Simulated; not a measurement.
# Pt: symmetry broken, then relaxed, part 2 of 2

The task, for Pt: break the symmetry and see whether a relaxation comes back.

DFT PBEsol, scalar-relativistic, plane waves, PAW.

**5. Relaxation of the disturbed structure**

The input, input.yaml:

```yaml
crystal:
  lattice:
    - [-1.5604706009, 1.5604706009, 1.5604706009]
    - [1.5604706009, -1.5604706009, 1.5604706009]
    - [3.1209412018, 3.1209412018, 0.0]
  atoms:
    - { symbol: Pt, position: [-0.0229238347, -0.0232751453, -0.0046824676] }
    - { symbol: Pt, position: [0.5229238347, 0.5232751453, 0.5046824676] }
basis:
  ecutwfc: 420
kpoints:
  mp_grid: { grid: [14, 14, 8] }
hamiltonian:
  xc: pbesol
scf:
  occupations: { method: gaussian, width: 0.15 }
output:
  forces: true
  stress: true
  eigenvalues: true
relax:
  adjacent_minimum: "off"
  f_tol: 0.01
  max_steps: 80
  cell: { stress_tol: 0.1 }
```

Started as:

```
$ dft run input.yaml --threads 1 --pin off --max-ram 2560MiB --backend cpu --events-out ev --progress --plain --runs-dir out
```

The program printed:

```text
Warning: RAYON_NUM_THREADS=1 ignored (pool sized by the plan → 1); use --threads N
Engine: dft, x86_64-unknown-linux-gnu
Pseudopotentials: kind: paw
Pseudopotential: Pt, paw, valence charge 18, recommended cutoff 420 eV (normal), Pt.paw
Functional definition: PBEsol
  exchange = pbesol_x
  correlation = pbesol_c
Crystal: 2 atoms, lattice volume = 30.399 Å³
Basis set: ecut = 420 eV, 609 PW (Γ), exchange–correlation on 40×40×60 points (8 copies of the dense FFT grid, shifted against one another)
Bands: 22, of which v1, the nominal top of the filled ones, is band 18 counted from 1 (17 counted from 0)
Symmetry: 2 space group operations
Space group: P-1 (ITA 2), of the structure as read, at distance tolerance 3.1e-5 Å
k-points: 788 of 1568
Non-local potential: Pt, projectors of the file, l = 0: 3, l = 1: 2, l = 2: 2, l = 3: 1
PAW form: soft (Blöchl's): semilocal exchange-correlation on the pseudo side does not see the compensation charge
PAW frozen core: Pt, regenerated for the run's functional, and the local potential with it (the file was generated under x = pbe(κ = 0.804, μ = 0.2195149727645171), c = pbe(β = 0.06672455060314922))
PAW one-centre angular grid: Pt, 590 points (default); XC on 64 Gauss nodes
Initial density: superposition of atomic densities (neutral atoms: chi_scale 0, normalization atom), corrected by the library's trained network
Initial wavefunctions: pseudopotential atomic-orbital guess
Functional: x = pbesol(κ = 0.804, μ = 0.12345679012345678), c = pbesol(β = 0.046)
SCF iter   1: F=—  HF=-24767.361063 eV  |F-HF|=—  |Δ(HF+E_count)|=         —  Δρ=5.76e-3  dr2=6.25e-3  ethr=1.77e-3  ⟨swp⟩=5.0  Hψ=66853  notcnv=0
preconditioner: auto → none  [metal: Δε(μ)=0.002 eV  Ē_g=9.348 eV  σ=0.150 eV  W_gap=0.01  n_scr=6 (ndim 8)  ℏωp=30.1 eV  f_vac=0.000  D(μ)=2.12/eV (n_scr^D=22)  sad-step TF]
SCF iter   2: F=—  HF=-24767.361809 eV  |F-HF|=—  |Δ(HF+E_count)|=   7.46e-4  Δρ=3.26e-3  dr2=2.00e-3  ethr=1.74e-5  ⟨swp⟩=2.1  Hψ=29102  notcnv=0
SCF iter   3: F=—  HF=-24767.361494 eV  |F-HF|=—  |Δ(HF+E_count)|=   3.15e-4  Δρ=1.63e-4  dr2=3.74e-6  ethr=5.55e-6  ⟨swp⟩=2.0  Hψ=24951  notcnv=0
SCF iter   4: F=—  HF=-24767.361489 eV  |F-HF|=—  |Δ(HF+E_count)|=   4.72e-6  Δρ=7.78e-5  dr2=5.31e-6  ethr=1.04e-8  ⟨swp⟩=2.1  Hψ=31389  notcnv=0
SCF iter   5: F=—  HF=-24767.361488 eV  |F-HF|=—  |Δ(HF+E_count)|=   1.31e-6  Δρ=2.57e-5  dr2=4.61e-7  ethr=1.04e-8  ⟨swp⟩=2.0  Hψ=24983  notcnv=0
SCF iter   6: F=-24767.361488 eV  HF=-24767.361488 eV  |F-HF|=3.75e-9  |Δ(HF+E_count)|=   7.94e-8  Δρ=5.83e-6  dr2=8.18e-9  ethr=2.78e-10  ⟨swp⟩=4.9  Hψ=65984  notcnv=0
SCF 1 converged in 6 iterations: F = -24767.361488 eV  dr2 = 8.18e-9
relax step   1: F+E_penalty+E_count = -24767.36148784 eV  Δ(F+E_penalty+E_count) = +0.000e0 eV  max|allowed force component| = 7.156e-1 eV/Å  Δτ_max = 0.0000 Å  P = +1.671 GPa  Ω = 30.399 Å³  (6 SCF iters, dr2 threshold 1.00e-7 eV, accepted)
Crystal: 2 atoms, lattice volume = 30.288 Å³
Basis set: ecut = 420 eV, 617 PW (Γ), exchange–correlation on 40×40×60 points (8 copies of the dense FFT grid, shifted against one another)
Initial density: handed on by an earlier stage of this run
Initial wavefunctions: those handed on with the density
iter 1 solved again at ethr=1.03e-4 eV; its pass at ethr=3.10e-3 eV (dr2=3.72e-2 eV) is discarded
SCF iter   1: F=—  HF=-24767.414185 eV  |F-HF|=—  |Δ(HF+E_count)|=         —  Δρ=2.23e-2  dr2=3.68e-2  ethr=1.03e-4  ⟨swp⟩=1.0  Hψ=87237  notcnv=0
preconditioner: auto → none  [metal: Δε(μ)=0.002 eV  Ē_g=9.404 eV  σ=0.150 eV  W_gap=0.01  n_scr=6 (ndim 8)  ℏωp=30.2 eV  f_vac=0.000  D(μ)=2.16/eV (n_scr^D=22)]
SCF iter   2: F=—  HF=-24767.406491 eV  |F-HF|=—  |Δ(HF+E_count)|=   7.69e-3  Δρ=1.05e-2  dr2=6.10e-3  ethr=1.02e-4  ⟨swp⟩=2.5  Hψ=24445  notcnv=0
SCF iter   3: F=—  HF=-24767.405908 eV  |F-HF|=—  |Δ(HF+E_count)|=   5.83e-4  Δρ=1.62e-3  dr2=3.46e-4  ethr=1.69e-5  ⟨swp⟩=1.7  Hψ=24287  notcnv=0
SCF iter   4: F=—  HF=-24767.405892 eV  |F-HF|=—  |Δ(HF+E_count)|=   1.64e-5  Δρ=4.67e-4  dr2=1.43e-4  ethr=9.61e-7  ⟨swp⟩=2.0  Hψ=25063  notcnv=0
SCF iter   5: F=—  HF=-24767.405843 eV  |F-HF|=—  |Δ(HF+E_count)|=   4.90e-5  Δρ=2.01e-4  dr2=2.27e-6  ethr=3.98e-7  ⟨swp⟩=2.0  Hψ=24932  notcnv=0
SCF iter   6: F=-24767.405843 eV  HF=-24767.405843 eV  |F-HF|=6.08e-9  |Δ(HF+E_count)|=   1.74e-7  Δρ=2.74e-5  dr2=4.18e-8  ethr=5.56e-10  ⟨swp⟩=3.2  Hψ=68590  notcnv=0
SCF 2 converged in 6 iterations: F = -24767.405843 eV  dr2 = 4.18e-8
relax step   2: F+E_penalty+E_count = -24767.40584310 eV  Δ(F+E_penalty+E_count) = -4.436e-2 eV  max|allowed force component| = 3.375e-1 eV/Å  Δτ_max = 0.1049 Å  P = +1.657 GPa  Ω = 30.288 Å³  energy of the carried Pulay correction = +4.397e-5 eV  (6 SCF iters, dr2 threshold 2.00e-7 eV, accepted)
Crystal: 2 atoms, lattice volume = 30.376 Å³
Basis set: ecut = 420 eV, 613 PW (Γ), exchange–correlation on 40×40×60 points (8 copies of the dense FFT grid, shifted against one another)
iter 1 solved again at ethr=5.61e-6 eV; its pass at ethr=3.10e-3 eV (dr2=2.02e-3 eV) is discarded
SCF iter   1: F=—  HF=-24767.424984 eV  |F-HF|=—  |Δ(HF+E_count)|=         —  Δρ=4.82e-3  dr2=1.89e-3  ethr=5.61e-6  ⟨swp⟩=2.0  Hψ=98878  notcnv=0
preconditioner: auto → none  [metal: Δε(μ)=0.002 eV  Ē_g=9.372 eV  σ=0.150 eV  W_gap=0.01  n_scr=8 (ndim 8)  ℏωp=30.1 eV  f_vac=0.000  D(μ)=2.19/eV (n_scr^D=22)]
SCF iter   2: F=—  HF=-24767.424486 eV  |F-HF|=—  |Δ(HF+E_count)|=   4.98e-4  Δρ=2.11e-3  dr2=2.56e-4  ethr=5.26e-6  ⟨swp⟩=1.1  Hψ=18251  notcnv=0
SCF iter   3: F=—  HF=-24767.424453 eV  |F-HF|=—  |Δ(HF+E_count)|=   3.29e-5  Δρ=3.64e-4  dr2=1.34e-5  ethr=7.12e-7  ⟨swp⟩=2.0  Hψ=24723  notcnv=0
SCF iter   4: F=—  HF=-24767.424442 eV  |F-HF|=—  |Δ(HF+E_count)|=   1.18e-5  Δρ=1.24e-4  dr2=1.37e-5  ethr=3.74e-8  ⟨swp⟩=2.0  Hψ=25270  notcnv=0
iter 5 did not close the SCF: its close was put off for the readings that it lacked (scf_convergence_deferred on its scf_iter line)
SCF iter   5: F=-24767.424438 eV  HF=-24767.424438 eV  |F-HF|=6.08e-9  |Δ(HF+E_count)|=   3.54e-6  Δρ=2.37e-5  dr2=4.74e-8  ethr=3.74e-8  ⟨swp⟩=2.0  Hψ=24913  notcnv=0
SCF iter   6: F=-24767.424438 eV  HF=-24767.424438 eV  |F-HF|=1.78e-10  |Δ(HF+E_count)|=   4.57e-9  Δρ=7.60e-6  dr2=3.52e-9  ethr=1.32e-10  ⟨swp⟩=2.0  Hψ=55475  notcnv=0
SCF 3 converged in 6 iterations: F = -24767.424438 eV  dr2 = 3.52e-9
relax step   3: F+E_penalty+E_count = -24767.42443809 eV  Δ(F+E_penalty+E_count) = -1.859e-2 eV  max|allowed force component| = 1.869e-1 eV/Å  Δτ_max = 0.0123 Å  P = +0.514 GPa  Ω = 30.376 Å³  energy of the carried Pulay correction = +8.882e-6 eV  (6 SCF iters, dr2 threshold 2.00e-7 eV, accepted)
[... from here on, the SCF cycles and remarks between the steps are left out ...]
relax step   4: F+E_penalty+E_count = -24767.50703675 eV  Δ(F+E_penalty+E_count) = -8.260e-2 eV  max|allowed force component| = 1.745e-1 eV/Å  Δτ_max = 0.0333 Å  P = -1.036 GPa  Ω = 30.476 Å³  energy of the carried Pulay correction = -3.045e-5 eV  (6 SCF iters, dr2 threshold 2.00e-7 eV, accepted)
relax step   5: F+E_penalty+E_count = -24767.62168803 eV  Δ(F+E_penalty+E_count) = -1.147e-1 eV  max|allowed force component| = 3.280e-2 eV/Å  Δτ_max = 0.0143 Å  P = +1.587 GPa  Ω = 30.162 Å³  energy of the carried Pulay correction = +9.373e-5 eV  (6 SCF iters, dr2 threshold 2.00e-7 eV, accepted)
relax step   6: F+E_penalty+E_count = -24767.62746101 eV  Δ(F+E_penalty+E_count) = -5.773e-3 eV  max|allowed force component| = 8.551e-4 eV/Å  Δτ_max = 0.0034 Å  P = -3.611 GPa  Ω = 30.816 Å³  energy of the carried Pulay correction = -1.635e-4 eV  (6 SCF iters, dr2 threshold 2.00e-7 eV, accepted)
relax step   7: F+E_penalty+E_count = -24767.63416790 eV  Δ(F+E_penalty+E_count) = -6.707e-3 eV  max|allowed force component| = 3.813e-3 eV/Å  Δτ_max = 0.0006 Å  P = -0.121 GPa  Ω = 30.391 Å³  energy of the carried Pulay correction = +3.039e-6 eV  (6 SCF iters, dr2 threshold 2.00e-7 eV, accepted)
relax step   8: F+E_penalty+E_count = -24767.63419892 eV  Δ(F+E_penalty+E_count) = -3.103e-5 eV  max|allowed force component| = 2.705e-4 eV/Å  Δτ_max = 0.0009 Å  P = -0.012 GPa  Ω = 30.382 Å³  energy of the carried Pulay correction = +6.489e-6 eV  (6 SCF iters, dr2 threshold 2.00e-7 eV, accepted)
relax step   9: F+E_penalty+E_count = -24767.63491338 eV  Δ(F+E_penalty+E_count) = -7.145e-4 eV  max|allowed force component| = 2.719e-4 eV/Å  Δτ_max = 0.0000 Å  P = +0.096 GPa  Ω = 30.382 Å³  stress off target by 1.65e-1 GPa  SCF on the basis re-selected at this cell (its energy is not comparable with the rows above)  (6 SCF iters)
relax step  10: F+E_penalty+E_count = -24767.63492090 eV  Δ(F+E_penalty+E_count) = -7.519e-6 eV  max|allowed force component| = 1.249e-4 eV/Å  Δτ_max = 0.0001 Å  P = +0.004 GPa  Ω = 30.394 Å³  energy of the carried Pulay correction = -3.901e-6 eV  (6 SCF iters, dr2 threshold 6.79e-8 eV, accepted)
iter 1 solved again at ethr=7.80e-9 eV; its pass at ethr=3.10e-3 eV (dr2=2.81e-6 eV) is discarded
SCF iter   1: F=—  HF=-24767.634941 eV  |F-HF|=—  |Δ(HF+E_count)|=         —  Δρ=1.65e-6  dr2=1.15e-10  ethr=7.80e-9  ⟨swp⟩=3.8  Hψ=122572  notcnv=0
preconditioner: auto → Kerker (q_TF=auto, 2.806 Å⁻¹)  [metal: Δε(μ)=0.004 eV  Ē_g=9.455 eV  σ=0.150 eV  W_gap=0.02  n_scr=10 (ndim 8)  ℏωp=30.1 eV  f_vac=0.000  D(μ)=1.84/eV (n_scr^D=22)]
iter 2 did not close the SCF: its close was put off for the readings that it lacked (scf_convergence_deferred on its scf_iter line)
SCF iter   2: F=-24767.634925 eV  HF=-24767.634925 eV  |F-HF|=1.82e-11  |Δ(HF+E_count)|=   1.63e-5  Δρ=7.31e-7  dr2=2.47e-11  ethr=1.00e-12  ⟨swp⟩=2.6  Hψ=34015  notcnv=0
iter 3 did not close the SCF: its close was put off for the readings that it lacked (scf_convergence_deferred on its scf_iter line)
SCF iter   3: F=-24767.634925 eV  HF=-24767.634925 eV  |F-HF|=3.64e-12  |Δ(HF+E_count)|=  3.64e-12  Δρ=1.55e-7  dr2=1.38e-12  ethr=1.00e-12  ⟨swp⟩=1.0  Hψ=17336  notcnv=0
iter 4 did not close the SCF: its close was put off for the readings that it lacked (scf_convergence_deferred on its scf_iter line)
SCF iter   4: F=-24767.634925 eV  HF=-24767.634925 eV  |F-HF|=3.64e-12  |Δ(HF+E_count)|=  7.28e-12  Δρ=5.58e-8  dr2=3.08e-13  ethr=1.00e-12  ⟨swp⟩=1.0  Hψ=17336  notcnv=0
iter 5 did not close the SCF: its close was put off for the readings that it lacked (scf_convergence_deferred on its scf_iter line)
SCF iter   5: F=-24767.634925 eV  HF=-24767.634925 eV  |F-HF|=0.00e0  |Δ(HF+E_count)|=  3.64e-12  Δρ=5.82e-9  dr2=6.44e-15  ethr=1.00e-12  ⟨swp⟩=1.0  Hψ=17336  notcnv=0
SCF iter   6: F=-24767.634925 eV  HF=-24767.634925 eV  |F-HF|=1.46e-11  |Δ(HF+E_count)|=  7.28e-12  Δρ=1.86e-9  dr2=4.21e-16  ethr=1.00e-12  ⟨swp⟩=1.0  Hψ=37824  notcnv=0
SCF 11 converged in 6 iterations: F = -24767.634925 eV  dr2 = 4.21e-16
relax step  11: F+E_penalty+E_count = -24767.63492489 eV  Δ(F+E_penalty+E_count) = -3.985e-6 eV  max|allowed force component| = 1.249e-4 eV/Å  Δτ_max = 0.0000 Å  P = +0.004 GPa  Ω = 30.394 Å³  stress off target by 7.70e-3 GPa  SCF on the basis re-selected at this cell (its energy is not comparable with the rows above)  (6 SCF iters)
basis re-selected at this cell: Δ(F+E_penalty+E_count) = -3.985e-6 eV, ΔP = -0.000 GPa vs the last step (what re-selecting the basis moved, of the pressure what is left beyond the Pulay correction that the steps carried, after the strain that the cell walked since its last selection, with what the two solves' SCF thresholds leave and, on support functions, any second-order correction that the steps lacked; it is no measure of the basis error at this ecutwfc). This SCF's stress stands 7.70e-3 GPa from its target on what of the cell is left free (relax.cell.stress_tol is 1.00e-1 GPa) and its largest allowed force component is 1.25e-4 eV/Å (relax.f_tol is 1.00e-2 eV/Å): within both
SCF converged after 6 iterations
Free energy (F): -24767.634925 eV
Harris-Foulkes:  -24767.634925 eV  (|F-HF|=1.46e-11)
Internal energy: -24767.614276 eV  (E = F + TS)
E sigma→0 (E₀):  -24767.624600 eV
Entropy (-TS):   -0.020649 eV (-10.324 meV/atom)
Fermi energy:    22.918977 eV
--- Per-component energies (eV) ---
  E_band       = -273.082358
  E_kinetic    = 1276.217595
  E_local      = -2966.092047  (includes V_loc(G=0)·N_el)
  E_nonlocal   = 405.515633
  E_hartree    = 1099.391006
  E_xc         = -521.069259
  E_vxc        = -605.332695  (∫ρ·V_xc dr)
  E_paw        = -18632.640884  (= ΣΔE_a)
  E_vpaw       = -582.173210  (= ΣTr[D̂ρ^β])
  E_aug_tail   = 0.000354  (compensation charges beyond the density's cutoff)
  E_ewald      = -5429.510637
  E_core_change = 0.573962  (= ΣΔE_core)
  E_smearing   = -0.020649  (= −TS)
  E_closure    = 0.000000  (closes the sum)
  Σ components = -24767.634925   (vs F -24767.634925, Δ=0.00e0)
--- Forces (eV/Å), atoms counted from 1 ---
  atom   1  Pt     0.00001160     0.00002601     0.00012493
  atom   2  Pt    -0.00001160    -0.00002601    -0.00012493
  max |Σ_I F_I| component: 0.00e0 eV/Å
--- Stress (GPa, compression-positive) ---
        0.005910      -0.001777      -0.000399
       -0.001777       0.005946      -0.000379
       -0.000399      -0.000379       0.000692
  P = ⅓ Tr σ = 0.0042 GPa (0.042 kbar)
--- Band table (eV; the first three rows and the last of 788) ---
  k-point 0: bands = ["-75.6071", "-75.5779", "-29.9742", "-29.7068", "-29.6065", "-29.5168", "-29.5027", "-29.4717", "12.7673", "15.4447", "17.9185", "19.2461", "19.5691", "19.6822", "20.0584", "20.0980", "21.3606", "21.9832", "22.5650", "23.5850", "28.1437", "37.8170"]
  k-point 1: bands = ["-75.6060", "-75.5790", "-29.9572", "-29.7030", "-29.6103", "-29.5347", "-29.5015", "-29.4729", "12.9079", "15.4287", "17.9574", "19.2760", "19.5188", "19.6243", "20.0627", "20.1649", "21.3994", "21.4352", "22.5102", "23.4088", "28.9059", "37.9320"]
  k-point 2: bands = ["-75.6028", "-75.5822", "-29.9086", "-29.6922", "-29.6213", "-29.5853", "-29.4982", "-29.4763", "13.3101", "15.3412", "18.0716", "19.3622", "19.3719", "19.4849", "19.9637", "20.3672", "20.4765", "21.5124", "22.3592", "22.9339", "30.6515", "38.0596"]
  k-point 787: bands = ["-75.5650", "-75.5650", "-29.9145", "-29.9145", "-29.7579", "-29.7579", "-29.6936", "-29.6936", "16.3449", "16.3449", "17.7451", "17.7451", "20.0616", "20.0616", "20.8791", "20.8791", "23.3769", "23.3769", "26.2731", "26.2731", "28.0724", "28.0724"]
--- Relaxed structure (9 steps of the walk, 9 accepted, 2 SCFs on fresh bases) ---
  F+E_penalty+E_count = -24767.63492489 eV   max|allowed force component| = 1.249e-4 eV/Å   (the final SCF, on the basis selected at the relaxed cell)
  cell:  # Å, volume = 30.3944 Å³
    - [-1.6780740553393905, 1.6780752119157794, 1.3517189769985147]
    - [1.678078862839639, -1.6780706470065025, 1.351719219589487]
    - [3.3499321924632914, 3.349925133206544, 9.37240952538378e-6]
  atoms:
    - { symbol: Pt, position: [-8.398436645148727e-6, -5.932441163331133e-6, -2.1493286249698301e-7] }
    - { symbol: Pt, position: [0.5000083984366456, 0.5000059324411634, 0.5000002149328625] }
```

Run time: 2.3 min. Hardware: 1 thread of Intel Xeon 6975P-C (Granite Rapids), shared host; peak memory 0.75 GiB.

The steps of the relaxation:

| step | E - E(step 1) (eV/cell) | largest force component (eV/Å) | pressure (GPa) | volume (Å³) |
| --- | --- | --- | --- | --- |
| 1 | 0.0000 | 0.7156 | 1.67 | 30.40 |
| 2 | -0.0444 | 0.3375 | 1.66 | 30.29 |
| 3 | -0.0629 | 0.1869 | 0.51 | 30.38 |
| 4 | -0.1455 | 0.1745 | -1.04 | 30.48 |
| 5 | -0.2602 | 0.0328 | 1.59 | 30.16 |
| 6 | -0.2660 | 0.0009 | -3.61 | 30.82 |
| 7 | -0.2727 | 0.0038 | -0.12 | 30.39 |
| 8 | -0.2727 | 0.0003 | -0.01 | 30.38 |
| 9 | -0.2734 | 0.0003 | 0.10 | 30.38 |
| 10 | -0.2734 | 0.0001 | 0.00 | 30.39 |
| 11 | -0.2734 | 0.0001 | 0.00 | 30.39 |

Step 1 is the start. Steps 9, 11 each repeat the geometry before them on a plane-wave basis chosen anew, so the energy can jump there without any move.

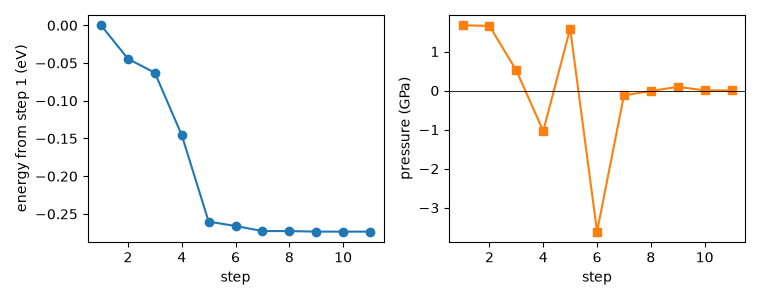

Energy and pressure along the relaxation.

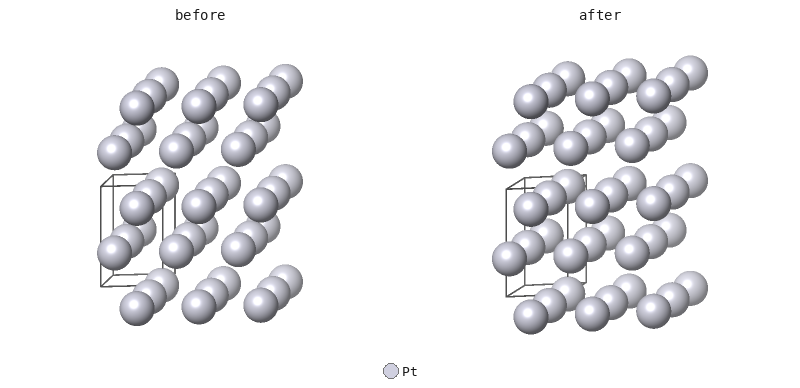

Before and after, at one scale.

Lengths and angles in the start's conventional setting:

|  | before | after | change |
| --- | --- | --- | --- |
| a (Å) | 3.121 | 2.703 | -13.4 % |
| b (Å) | 4.414 | 4.746 | +7.5 % |
| c (Å) | 4.414 | 4.738 | +7.3 % |
| volume (Å³/atom) | 15.20 | 15.20 | 0.0 % |
| shortest distance (Å) | 2.588 | 2.703 | +4.5 % |
| space group (0.01 Å) | C2/m | I4/mmm | changed |

**6. Summary of results**

What follows sums up all 2 parts. Changes of volume or cell count from the first structure of part 1.

| quantity | value |
| --- | --- |
| cost of the disturbance | 31.0 meV/atom |
| end of the relaxation, from the reference | -105.8 meV/atom |
| final space group | I4/mmm (tolerance 0.05 Å; reference Im-3m) |
| volume change | -0.01 % |

In words: It ends 105.8 meV/atom below the reference in I4/mmm: the more symmetric structure was not the lowest nearby. Spin-orbit coupling is left out for Pt.
